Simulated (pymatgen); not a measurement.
# SrNi₂As₂ seen with X-rays and with neutrons

SrNi₂As₂ in the tetragonal space group I4/mmm, a = 4.073 Å and c = 10.991 Å (computed by DFT). The two patterns below are simulations from the same structure, for Co Kα radiation (1.7903 Å) and neutrons of 1.622 Å (without magnetic scattering). The axis Q = 4π sin θ/λ doesn’t depend on the wavelength, so lines of the same planes stand at the same place.

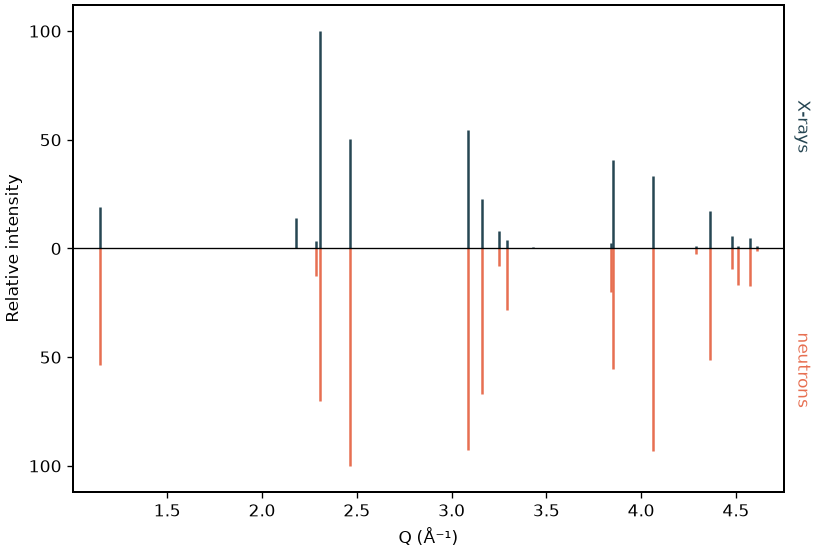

In the range that both cover, (103) (d = 2.724 Å) is the strongest line with X-rays and (112) (d = 2.551 Å) with neutrons. (116) goes from 33 % with X-rays to 93 % with neutrons. (103) goes from 100 % with X-rays to 70 % with neutrons. X-rays scatter from electrons, so Sr with 38 of them outweighs Ni with 28, and the atoms' scattering falls off towards high Q. Neutrons scatter from nuclei, without such a fall-off, and with scattering lengths that have nothing to do with the number of electrons: 7.0 fm for Sr, 6.6 fm for As and 10.3 fm for Ni. Both patterns are scaled to their strongest line in the range shown; lines under about 0.5 % are missing.

Measured cost of the runs behind these results (pymatgen, SrNi2As2), all on 1 thread of Intel Xeon Platinum 8488C (Sapphire Rapids), shared host:

| run | wall time |
| --- | --- |
| X-ray powder pattern | 2.1 s |
| neutron powder pattern | 2.1 s |
